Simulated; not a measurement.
# Si: Cu on a Si site, part 3 of 4

Aim: put Cu on a Si site into a supercell of Si, relax it, and see where its spin, its levels and any extra charge sit.

DFT PBE, scalar-relativistic, plane waves, PAW. The steps go on from the part before.

## Step 4: The neutral defect

The input, input.yaml:

```yaml
crystal:
  lattice:
    - [-1.0e-06, -7.691861, 0.0]
    - [6.1674, 1.922965, 6.288814]
    - [-7.661131, 1.922965, 6.288814]
  atoms:
    - { symbol: Cu, position: [0.2136093203, 0.4696625571, 0.3848767761], spin: 0.2 }
    - { symbol: Si, position: [0.4657883506, 0.9975235958, 0.8784495811] }
    - { symbol: Si, position: [0.7165656373, 0.4853642687, 0.3805750806] }
    - { symbol: Si, position: [0.9737968213, 1.0029134492, 0.8829814301] }
    - { symbol: Si, position: [0.033381236, -0.0020622767, 0.1201780444] }
    - { symbol: Si, position: [0.2901183908, 0.5442106081, 0.6128156774], spin: 0.2 }
    - { symbol: Si, position: [0.5253503939, -0.0082116004, 0.1153183327] }
    - { symbol: Si, position: [0.7837840036, 0.5123412624, 0.6180240419] }
    - { symbol: Si, position: [0.1617329842, 0.8962283875, 0.7641506086] }
    - { symbol: Si, position: [0.6693704013, 0.8964727127, 0.7681793323] }
    - { symbol: Si, position: [0.4033745891, 0.3726421266, 0.2663608253], spin: 0.2 }
    - { symbol: Si, position: [0.914585328, 0.372963045, 0.2623773854], spin: 0.2 }
    - { symbol: Si, position: [0.0883405174, 0.6266011, 0.7331858571] }
    - { symbol: Si, position: [0.5932082473, 0.6267411357, 0.7340290322] }
    - { symbol: Si, position: [0.3390038467, 0.1054562614, 0.2303013384] }
    - { symbol: Si, position: [0.829621755, 0.1045526666, 0.2269595579] }
    - { symbol: Si, position: [0.0209973861, 0.2515811536, 0.8093366295] }
    - { symbol: Si, position: [0.5098701536, 0.2495853158, 0.8093236122] }
    - { symbol: Si, position: [0.2643327536, 0.7272224866, 0.3406667643], spin: 0.2 }
    - { symbol: Si, position: [0.7622809697, 0.7354226023, 0.3182695712] }
    - { symbol: Si, position: [0.237023743, 0.2783068052, 0.667182921] }
    - { symbol: Si, position: [0.7381928692, 0.2639066191, 0.6844221989] }
    - { symbol: Si, position: [0.4768683223, 0.7448574568, 0.1937068264] }
    - { symbol: Si, position: [0.9904052043, 0.7478864254, 0.1929568185] }
    - { symbol: Si, position: [0.1466101003, 0.0288394699, 0.5621501402] }
    - { symbol: Si, position: [0.648513796, 0.0244333881, 0.56522065] }
    - { symbol: Si, position: [0.3937187908, 0.5105403062, 0.0681462214] }
    - { symbol: Si, position: [0.8941547304, 0.5122367716, 0.0660874657] }
    - { symbol: Si, position: [0.1063696146, 0.4871358831, 0.9329352645] }
    - { symbol: Si, position: [0.6030688786, 0.4871763429, 0.9322864391] }
    - { symbol: Si, position: [0.3545615954, 0.979859556, 0.434297355] }
    - { symbol: Si, position: [0.8518824228, 0.9792036398, 0.4314526627] }
magnetization:
  spin_polarized: true
basis:
  ecutwfc: 420
  fft_grid_basis: typed
kpoints:
  mp_grid: { grid: [2, 2, 1] }
hamiltonian:
  xc: pbe
  pseudopotentials: { kind: paw }
scf:
  occupations: { method: gaussian, width: 0.05 }
output:
  forces: true
  stress: false
  eigenvalues: true
  bader: true
  write_density: true
  volumetric_format: npy
  populations: true
```

Command:

```bash
$ dft run input.yaml --threads 4 --pin off --max-ram 10240MiB --backend cpu --events-out ev --progress --plain --runs-dir out
```

Output:

```text
Warning: RAYON_NUM_THREADS=4 ignored (pool sized by the plan → 4); use --threads N
Engine: dft, aarch64-unknown-linux-gnu
Pseudopotentials: kind: paw
Pseudopotential: Cu, paw, valence charge 19, recommended cutoff 420 eV (normal), Cu.paw
Pseudopotential: Si, paw, valence charge 4, recommended cutoff 420 eV (normal), Si.paw
Functional definition: PBE
  parameter kappa = 0.804
  parameter beta = 0.06672455060314922
  exchange = pbe_x(kappa = kappa, mu = beta*pi^2/3)
  correlation = pbe_c(beta = beta)
Crystal: 32 atoms, lattice volume = 668.923 Å³
Basis set: ecut = 420 eV, 13067 PW (Γ), exchange–correlation on 108×128×144 points (8 copies of the dense FFT grid, shifted against one another)
Bands: 104, of which v1, the nominal top of the filled ones, is band 72 counted from 1 (71 counted from 0)
Symmetry: 1 space group operations
Space group: P1 (ITA 1), of the structure as read, at distance tolerance 8.7e-5 Å
Magnetic group: BNS 1.1 (UNI 1), of the structure as read, at distance tolerance 8.7e-5 Å
k-points: 4
Non-local potential: Cu, projectors of the file, l = 0: 3, l = 1: 2, l = 2: 3, l = 3: 1
Non-local potential: Si, projectors of the file, l = 0: 2, l = 1: 2, l = 2: 2
PAW form: soft (Blöchl's): semilocal exchange-correlation on the pseudo side does not see the compensation charge
PAW one-centre angular grid: Cu, 590 points (default); XC on 64 Gauss nodes
PAW one-centre angular grid: Si, 110 points (default); XC on 64 Gauss nodes
Initial density: superposition of atomic densities (chi_scale 0.1, normalization cell)
Starting moments: Σ|m| = 1 μB on 5 of 32 sites
Initial wavefunctions: pseudopotential atomic-orbital guess
Functional: x = pbe(κ = 0.804, μ = 0.2195149727645171), c = pbe(β = 0.06672455060314922)
SCF iter   1: F=—  HF=-26337.371835 eV  |F-HF|=—  |Δ(HF+E_count)|=         —  Δρ=5.57e-2 (↑5.57e-2 ↓5.24e-2)  dr2=7.13e1  dr2_m=3.57e-2  M=0.070 μB ∫|m|=0.307 μB  β_m=0.30  ethr=3.10e-3  ⟨swp⟩=6.8  Hψ=4042  notcnv=0  defer=40
preconditioner: auto → Resta (q_TF=auto, 2.110 Å⁻¹)  ε∞=5.8  [insulator: Δε(μ)=0.082 eV  Ē_g=7.579 eV  σ=0.050 eV  W_gap=0.75  n_scr=108 (ndim 8)  ℏωp=16.7 eV  f_vac=0.000  D(μ)=4.03/eV (n_scr^D=14)  ε∞_Penn≈5.8]
spin=Collinear: Resta preconditioning applied to the charge; magnetization (m = ρ↑ − ρ↓) channel mixes plain (no charge-response kernel on spin).
SCF iter   2: F=—  HF=-26338.050829 eV  |F-HF|=—  |Δ(HF+E_count)|=   6.79e-1  Δρ=3.72e-2 (↑3.17e-2 ↓3.72e-2)  dr2=2.31e1  dr2_m=6.62e-2  M=0.004 μB ∫|m|=0.178 μB  β_m=0.30  ethr=3.10e-3  ⟨swp⟩=4.0  Hψ=2565  notcnv=0  defer=214
SCF iter   3: F=—  HF=-26332.399587 eV  |F-HF|=—  |Δ(HF+E_count)|=    5.65e0  Δρ=1.56e-2 (↑1.38e-2 ↓1.56e-2)  dr2=5.73e0  dr2_m=3.04e-2  M=0.000 μB ∫|m|=0.140 μB  β_m=0.30  ethr=3.10e-3  ⟨swp⟩=3.0  Hψ=1911  notcnv=0  defer=214
SCF iter   4: F=—  HF=-26333.906942 eV  |F-HF|=—  |Δ(HF+E_count)|=    1.51e0  Δρ=4.09e-2 (↑4.09e-2 ↓3.87e-2)  dr2=3.29e1  dr2_m=1.05e-2  M=0.000 μB ∫|m|=0.125 μB  β_m=0.30  ethr=3.10e-3  ⟨swp⟩=4.0  Hψ=1692  notcnv=0  defer=220
SCF iter   5: F=—  HF=-26331.569969 eV  |F-HF|=—  |Δ(HF+E_count)|=    2.34e0  Δρ=1.20e-2 (↑9.61e-3 ↓1.20e-2)  dr2=2.75e0  dr2_m=1.00e-2  M=0.006 μB ∫|m|=0.084 μB  β_m=0.30  ethr=3.10e-3  ⟨swp⟩=3.5  Hψ=2007  notcnv=0  defer=220
SCF iter   6: F=—  HF=-26331.222631 eV  |F-HF|=—  |Δ(HF+E_count)|=   3.47e-1  Δρ=4.18e-3 (↑2.55e-3 ↓4.18e-3)  dr2=2.98e-1  dr2_m=5.20e-3  M=0.001 μB ∫|m|=0.067 μB  β_m=0.30  ethr=1.92e-3  ⟨swp⟩=2.0  Hψ=1160  notcnv=0  defer=220
SCF iter   7: F=—  HF=-26331.202016 eV  |F-HF|=—  |Δ(HF+E_count)|=   2.06e-2  Δρ=1.31e-3 (↑6.23e-4 ↓1.31e-3)  dr2=2.06e-2  dr2_m=2.73e-3  M=0.000 μB ∫|m|=0.053 μB  β_m=0.30  ethr=2.09e-4  ⟨swp⟩=2.8  Hψ=1221  notcnv=0  defer=220
Mixer restart at iter 7: flushing history
spin-set hold released at iteration 7 (site moments contracting): the magnetisation degrees of freedom join the quasi-Newton model from the next iteration; the mixer history was flushed
SCF iter   8: F=—  HF=-26331.203352 eV  |F-HF|=—  |Δ(HF+E_count)|=   1.34e-3  Δρ=9.82e-4 (↑9.82e-4 ↓4.38e-4)  dr2=8.09e-3  dr2_m=1.48e-3  M=0.000 μB ∫|m|=0.042 μB  β_m=0.35  ethr=1.44e-5  ⟨swp⟩=2.0  Hψ=937  notcnv=0  defer=220
SCF iter   9: F=—  HF=-26331.205299 eV  |F-HF|=—  |Δ(HF+E_count)|=   1.95e-3  Δρ=5.89e-4 (↑3.70e-4 ↓5.89e-4)  dr2=4.33e-3  dr2_m=7.72e-4  M=0.000 μB ∫|m|=0.032 μB  β_m=0.25  ethr=5.66e-6  ⟨swp⟩=2.0  Hψ=1190  notcnv=0  defer=220
SCF iter  10: F=—  HF=-26331.207883 eV  |F-HF|=—  |Δ(HF+E_count)|=   2.58e-3  Δρ=3.40e-4 (↑3.40e-4 ↓1.88e-4)  dr2=1.37e-3  dr2_m=1.84e-4  M=0.000 μB ∫|m|=0.019 μB  β_m=0.58  ethr=3.03e-6  ⟨swp⟩=2.0  Hψ=893  notcnv=0  defer=220
SCF iter  11: F=—  HF=-26331.210196 eV  |F-HF|=—  |Δ(HF+E_count)|=   2.31e-3  Δρ=5.68e-5 (↑5.68e-5 ↓3.19e-5)  dr2=6.03e-5  dr2_m=2.67e-6  M=-0.000 μB ∫|m|=0.002 μB  β_m=0.78  ethr=9.58e-7  ⟨swp⟩=2.0  Hψ=1169  notcnv=0  defer=220
SCF iter  12: F=—  HF=-26331.210177 eV  |F-HF|=—  |Δ(HF+E_count)|=   1.90e-5  Δρ=5.45e-5 (↑5.45e-5 ↓4.46e-5)  dr2=5.43e-5  dr2_m=1.96e-7  M=-0.000 μB ∫|m|=0.001 μB  β_m=0.89  ethr=4.21e-8  ⟨swp⟩=2.0  Hψ=1110  notcnv=0  defer=220
SCF iter  13: F=—  HF=-26331.210194 eV  |F-HF|=—  |Δ(HF+E_count)|=   1.66e-5  Δρ=5.36e-6 (↑5.24e-6 ↓5.36e-6)  dr2=1.26e-6  dr2_m=2.63e-9  M=-0.000 μB ∫|m|=0.000 μB  β_m=0.79  ethr=3.80e-8  ⟨swp⟩=2.0  Hψ=990  notcnv=0  defer=220
SCF iter  14: F=—  HF=-26331.210194 eV  |F-HF|=—  |Δ(HF+E_count)|=   3.15e-7  Δρ=5.12e-6 (↑4.10e-6 ↓5.12e-6)  dr2=4.25e-7  dr2_m=4.13e-9  M=-0.000 μB ∫|m|=0.000 μB  β_m=0.89  ethr=8.83e-10  ⟨swp⟩=2.0  Hψ=1212  notcnv=0  defer=220
SCF iter  15: F=—  HF=-26331.210194 eV  |F-HF|=—  |Δ(HF+E_count)|=   5.27e-8  Δρ=8.52e-7 (↑6.03e-7 ↓8.52e-7)  dr2=1.76e-8  dr2_m=3.25e-10  M=-0.000 μB ∫|m|=0.000 μB  β_m=0.91  ethr=6.99e-11  ⟨swp⟩=13.5  Hψ=5284  notcnv=0
SCF iter  16: F=-26331.210194 eV  HF=-26331.210194 eV  |F-HF|=6.40e-10  |Δ(HF+E_count)|=   5.28e-9  Δρ=3.12e-7 (↑3.12e-7 ↓2.87e-7)  dr2=2.66e-9  dr2_m=2.01e-11  M=-0.000 μB ∫|m|=0.000 μB  ethr=1.23e-11  ⟨swp⟩=3.0  Hψ=1778  notcnv=0
SCF 1 converged in 16 iterations: F = -26331.210194 eV  dr2 = 2.66e-9
WARN: the starting moments were not kept: the SCF closed with an absolute magnetisation of 2.2e-5 μB, where they sum to 1 μB in size (5 sites). That is at most 0.1 of that sum. Measured as dr2_m measures the in/out step, that magnetisation stands 8.2e-12 eV from none, at or under the dr2_threshold of 1.0e-7 eV: it is no larger than a step whose dr2_m would equal this threshold. The system may hold no moment; this SCF shows only that its start led to no more than that. To try another start: raise the starting moments (crystal.atoms[].spin, magnetization.per_species, magnetization.initial_magnetization, or on a non-collinear deck that types none of these the spinor_matrix: blocks that start its atoms; where the total moment is fixed, keep their sum and leave initial_magnetization as it is; typed ones take the place of any that the run laid by itself, positive ones on a crystal's lanthanoids without a Hubbard term where scf.initial_density.shell_occupations: [] is typed) or, if the notice of its spin-set hold's release reads "site moments contracting" or "site moments show no strong build", lengthen the hold (scf.mixing.spin_hold: { on: { confirm: 4 } }). Each may lead to a state that holds a moment. A second SCF, from the converged charge density, with the starting moments and any scf.initial_density.shell_occupations laid on it anew, would have followed, and was not run: the deck does not ask for one (magnetization.retry_lost_moments is false, the default). To let it run, set magnetization.retry_lost_moments: true and run the deck again, where that key's refused combinations let it; where memory then withholds it, that run's warning says so.
SCF converged after 16 iterations
Magnetization: -0.0000 μB (71.5000 up, 71.5000 down)
Absolute magnetization: 0.0000 μB (∫|ρ↑−ρ↓|, with the PAW one-centre terms)
Spin contamination: 0.0000 ħ² per cell (⟨S²⟩ above its minimum at these occupations)
Per-site moments (μB) at R_I (Å): [(-4.085238779106461e-7, 0.9472979311178347), (6.786458925044269e-9, 0.970533807224235), (6.129369247325895e-7, 0.9650018446173263), (3.065004377181079e-8, 0.9715715436513899), (-3.21142137251706e-8, 0.9715715436513899), (-7.18735324122115e-7, 0.9472979311178347), (-6.3718681588991565e-9, 0.970533807224235), (-1.0836720757119232e-7, 0.9652629600279476), (-3.233068951131163e-8, 0.97647406097641), (-5.7801332310089275e-8, 0.9776770618014634), (-8.353468952143595e-7, 0.9625899492721367), (-7.935027733225407e-7, 0.9714534308477689), (3.632400476025304e-7, 0.9734068132375542), (4.054779783376323e-7, 0.9743759455888494), (2.1574516187275245e-7, 0.9696684810347937), (2.539495511182657e-7, 0.9736442491590601), (3.408793350440342e-8, 0.954876193785415), (2.7830585356982505e-8, 0.9599592036350654), (-9.678280465428149e-7, 0.9629672587650018), (-1.1439131520116613e-7, 0.9625034779072927), (4.156818616280511e-7, 0.9681850171673712), (9.847929221260504e-9, 0.9590320520275303), (4.1222034769385176e-7, 0.9548567934291787), (3.74295081932334e-7, 0.9613244349480454), (-3.419891443182823e-8, 0.9635811328982504), (-3.7381013669598725e-8, 0.959066882284005), (2.925876968178235e-7, 0.9548567934291787), (2.6735973188338973e-7, 0.9613244349480454), (-4.84357929190194e-8, 0.954876193785415), (-6.2745836017916455e-9, 0.9599592036350654), (2.7208842190077564e-7, 0.9628441750133845), (-1.3295272623275159e-8, 0.9625034779072927)]
Free energy (F): -26331.210194 eV
Harris-Foulkes:  -26331.210194 eV  (|F-HF|=6.40e-10)
Internal energy: -26331.210121 eV  (E = F + TS)
E sigma→0 (E₀):  -26331.210158 eV
Entropy (-TS):   -0.000073 eV (-0.002 meV/atom)
Fermi energy:    5.827829 eV
--- Per-component energies (eV) ---
  E_band       = -472.953757
  E_kinetic    = 1541.751307
  E_local      = -8631.198174  (includes V_loc(G=0)·N_el)
  E_nonlocal   = 1186.952466
  E_hartree    = 3754.308850
  E_xc         = -1795.653092
  E_vxc        = -1558.244704  (∫ρ·V_xc dr)
  E_paw        = -17554.189009  (= ΣΔE_a)
  E_vpaw       = -520.829761  (= ΣTr[D̂ρ^β])
  E_aug_tail   = 0.000488  (compensation charges beyond the density's cutoff)
  E_ewald      = -4833.182957
  E_smearing   = -0.000073  (= −TS)
  E_closure    = -0.000000  (closes the sum)
  Σ components = -26331.210194   (vs F -26331.210194, Δ=0.00e0)
--- Forces (eV/Å), atoms counted from 1 ---
  atom   1  Cu     0.00716672     0.00831997    -0.00621835
  atom   2  Si     0.00168558     0.00408966     0.00441097
  atom   3  Si     0.00336160     0.00294210    -0.00106854
  atom   4  Si    -0.00069636    -0.00337953     0.00548298
  atom   5  Si     0.00013280    -0.00053078     0.00132655
  atom   6  Si    -0.00021739    -0.00180024    -0.00202422
  atom   7  Si    -0.00320200     0.00067260    -0.00187679
  atom   8  Si    -0.00049412    -0.00058943    -0.00283466
  atom   9  Si    -0.00179232     0.00162590     0.00062153
  atom  10  Si    -0.00028734    -0.00123945     0.00512586
  atom  11  Si     0.00824937    -0.00484889     0.00427078
  atom  12  Si     0.00169093    -0.01149769     0.00641239
  atom  13  Si    -0.00169357     0.00151051    -0.00048611
  atom  14  Si     0.00092009    -0.00097609    -0.00059555
  atom  15  Si    -0.00098420    -0.00176297    -0.00031750
  atom  16  Si     0.00261104     0.00121345    -0.00045042
  atom  17  Si    -0.00036417    -0.00070891    -0.00102326
  atom  18  Si     0.00040922     0.00022956     0.00219276
  atom  19  Si    -0.00371050     0.00127865     0.00154391
  atom  20  Si    -0.00147931     0.00108645    -0.00171937
  atom  21  Si    -0.00899802     0.00115045    -0.00527309
  atom  22  Si     0.00083095     0.00274237    -0.00149088
  atom  23  Si    -0.00392406    -0.00026772    -0.00066820
  atom  24  Si    -0.00228166     0.00447519     0.00081593
  atom  25  Si     0.00477321    -0.00081292     0.00074440
  atom  26  Si     0.00142063    -0.00342126    -0.00150153
  atom  27  Si    -0.00720081    -0.00280607     0.00064930
  atom  28  Si     0.00243935     0.00274009     0.00337844
  atom  29  Si    -0.00169710    -0.00326068     0.00292534
  atom  30  Si     0.00337184     0.00234810    -0.00198471
  atom  31  Si    -0.00469575    -0.00028896    -0.00630240
  atom  32  Si     0.00465417     0.00176745    -0.00406317
  max |Σ_I F_I| component: 2.39e-6 eV/Å
--- Band table (eV; the first three rows and the last of 8) ---
  k-point 0 ↑: bands = ["-107.3744", "-64.8331", "-64.7408", "-64.6226", "-6.0528", "-5.2469", "-4.8406", "-4.1115", "-3.9414", "-3.8897", "-3.8396", "-3.6328", "-3.5998", "-3.5782", "-3.3654", "-3.1186", "-3.0928", "-2.7800", "-2.1742", "-2.0027", "-1.6540", "-1.3679", "-1.1695", "-0.7275", "-0.6854", "-0.5941", "-0.4985", "-0.3301", "-0.0416", "0.1800", "0.6783", "0.7814", "1.0909", "1.3693", "1.6031", "1.7430", "1.8536", "2.0628", "2.1276", "2.2190", "2.3213", "2.3443", "2.4343", "2.5081", "2.6467", "2.6845", "2.7822", "2.8785", "2.9987", "3.0953", "3.2139", "3.2967", "3.3296", "3.4148", "3.4470", "3.6180", "3.6384", "3.7349", "3.8061", "3.9271", "4.0226", "4.1547", "4.2852", "4.3891", "4.7631", "4.8086", "5.0358", "5.2323", "5.4462", "5.5350", "5.7131", "6.3963", "6.4604", "6.6621", "6.6900", "6.9004", "7.0329", "7.4217", "7.4346", "7.5738", "7.6370", "7.7781", "7.8724", "7.9744", "8.1301", "8.2826", "8.4259", "8.5812", "8.6056", "8.7132", "8.8093", "9.0221", "9.0435", "9.0786", "9.1053", "9.1103", "9.1975", "9.2684", "9.3571", "9.3987", "9.4978", "9.5243", "9.5704", "9.6769"]
[... 3 lines left out ...]
--- Löwdin populations: 32 sites ---
  site symbol       q [e]    m [muB]
     0     Cu     18.3692    -0.0000
     1     Si      3.9583     0.0000
     2     Si      3.9481     0.0000
     3     Si      3.9628     0.0000
     4     Si      3.9597    -0.0000
     5     Si      4.0911    -0.0000
     6     Si      3.9645    -0.0000
     7     Si      3.9530    -0.0000
     8     Si      3.9470    -0.0000
     9     Si      3.9469    -0.0000
    10     Si      4.1491    -0.0000
    11     Si      4.1386    -0.0000
    12     Si      3.9436     0.0000
    13     Si      3.9511     0.0000
    14     Si      3.9397     0.0000
    15     Si      3.9415     0.0000
    16     Si      3.9623     0.0000
    17     Si      3.9577     0.0000
    18     Si      4.0547    -0.0000
    19     Si      3.9709    -0.0000
    20     Si      3.9906     0.0000
    21     Si      3.9737    -0.0000
    22     Si      3.9617     0.0000
    23     Si      3.9598     0.0000
    24     Si      3.9421    -0.0000
    25     Si      3.9558    -0.0000
    26     Si      3.9481     0.0000
    27     Si      3.9541     0.0000
    28     Si      3.9446    -0.0000
    29     Si      3.9518    -0.0000
    30     Si      3.9573     0.0000
    31     Si      3.9565    -0.0000
  spilling = 0.009749 (of n_electrons = 143.000000)
--- Bader charges: 32 sites ---
  site symbol  charge [e]  shift [e]    m [muB]
     0     Cu     -0.2796     0.0067     0.0000
     1     Si      0.0069     0.0003     0.0000
     2     Si      0.0187     0.0028     0.0000
     3     Si      0.0098     0.0011     0.0000
     4     Si      0.0023     0.0004     0.0000
     5     Si      0.0713     0.0039     0.0000
     6     Si      0.0065     0.0006     0.0000
     7     Si      0.0310     0.0030     0.0000
     8     Si      0.0237     0.0010     0.0000
     9     Si      0.0198     0.0004     0.0000
    10     Si      0.0945     0.0018     0.0000
    11     Si      0.0742     0.0006     0.0000
    12     Si      0.0298     0.0011     0.0000
    13     Si      0.0110     0.0005     0.0000
    14     Si      0.0246     0.0008     0.0000
    15     Si      0.0227     0.0005     0.0000
    16     Si     -0.0452     0.0044     0.0000
    17     Si     -0.0462     0.0045     0.0000
    18     Si      0.0695     0.0019     0.0000
    19     Si     -0.0613     0.0033     0.0000
    20     Si     -0.0905     0.0036     0.0000
    21     Si     -0.0583     0.0038     0.0000
    22     Si     -0.0472     0.0065     0.0000
    23     Si     -0.0406     0.0052     0.0000
    24     Si      0.0226     0.0007     0.0000
    25     Si      0.0017     0.0010     0.0000
    26     Si      0.0470     0.0075     0.0000
    27     Si      0.0252     0.0044     0.0000
    28     Si      0.0150     0.0002     0.0000
    29     Si      0.0154     0.0007     0.0000
    30     Si      0.0134     0.0029     0.0000
    31     Si      0.0122     0.0013     0.0000
  estimated error of the sums over rays = 5.3e-4 e
```

It took 2 min on 4 threads of Arm Neoverse V2, shared host; peak memory 2 GiB.

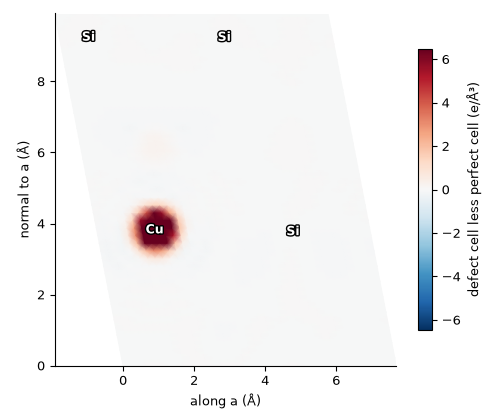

Density of the defect cell less that of the perfect one in a lattice plane of the grid's cell (edges 7.69 and 10.10 Å, at 0.485 of the third edge), which holds Cu and Si; moved atoms show as pairs of gain and loss.

(Part 3 of 4 ends here.)
